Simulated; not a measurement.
# CoSi2 (Fm-3m): heat capacity C_V against temperature, fitted and tested on a withheld row

The database entry behind the starting cell differs from later determinations by our own check (0.1 to 0.3 % short, probably kX units), so it need not match the best structure at ambient conditions.

System: CoSi2 (Fm-3m), 1 Co and 2 Si in the cell. Cell as run: a = 3.757, b = 3.757, c = 3.757 Å, angles 60.0, 60.0, 60.0°, 3 atoms. From the study “CoSi2 (Fm-3m): from the cell to its phonons”.

Method: DFT PBEsol, scalar-relativistic, plane waves, PAW; PAW set soft_1. Settings shared by all rows: cutoff 420 eV, 16×16×16 k-mesh, 4×4×4 q-mesh, Methfessel-Paxton occupations, smearing width 0.2 eV, PAW set soft 1. This run has no spin polarisation, although Co can carry a moment. The phonon runs are without spin polarisation, although the cell has an odd electron count. These are harmonic frequencies at zero temperature: anharmonic shifts, linewidths and thermal expansion are left out.

Harmonic thermodynamic functions per atom, from the density of states. Interpolated from a 4×4×4 q mesh.

The table, with one value held back:

```
temperature (K)  heat capacity C_V (J/mol-atom/K)
              0                              0.00
             50                              1.89
            100                              7.99
            200                             17.42
            300                             21.09
            400                             22.65
            500                             23.44
            600                                 ?
            700                             24.16
            800                             24.34
            900                             24.46
           1000                             24.55
```

**Question.** Choose a law, fit it, and give the withheld heat capacity C_V (temperature = 600 K).

**Law.** At high temperature the harmonic heat capacity approaches 3R as C_V = 3R (1 − Θ²/20T² + b/T⁴), a parabola in 1/T², with Θ the second-moment Debye temperature. Only rows above 0.85 × 3R are used. In symbols, C_V = c0 + c1 w + c2 w², w = 10⁴/T², with heat capacity C_V in J/mol-atom/K.

**Fit.** Least squares on 6 rows gives c0 = 24.9341, c1 = -38.6869 and c2 = 34.1723.

```csv
temperature (K),w,computed,fit,computed − fit
400,0.0625,22.65,22.650,0.000
500,0.04,23.44,23.441,-0.001
700,0.020408,24.16,24.159,0.001
800,0.015625,24.34,24.338,0.002
900,0.012346,24.46,24.462,-0.002
1000,0.01,24.55,24.551,-0.001
```

The intercept, 24.93, stands against 3R = 24.94 J/(mol K). From the linear term, Θ = √(−20 × 10⁴ c1 / c0) = 557 K.

**Prediction.** At temperature = 600 K, w = 0.027778, so the law predicts 23.886 J/mol-atom/K. The computed value is 23.88 J/mol-atom/K, within one unit of its last digit of the prediction. The row lies between fitted rows, so this is an interpolation. The miss is of the size of the rounding of the printed values.

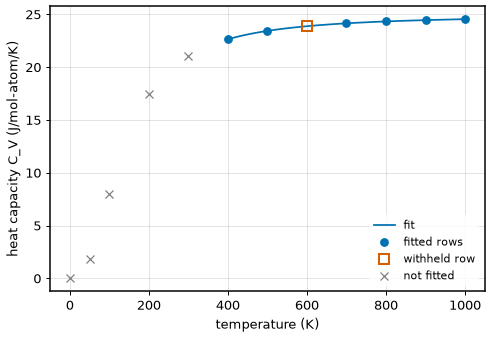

The rows, the fitted law and the withheld row.

Run time: 9.7 min on 4 threads of Arm Neoverse V1, shared host (DFPT phonons, PBEsol, CoSi2, 3 atoms, k-mesh 16×16×16, cutoff 420 eV, q-mesh 4×4×4).

[Logs are printed without paths, hosts, clocks, repeated set-up lines and the standing remarks that a program may print on its own settings, such as how far it seeks lower states.]

[Hosts, paths, dates, database ids (printed as entryN), source tags and the programs' standing remarks are cut or masked in the printed files.]
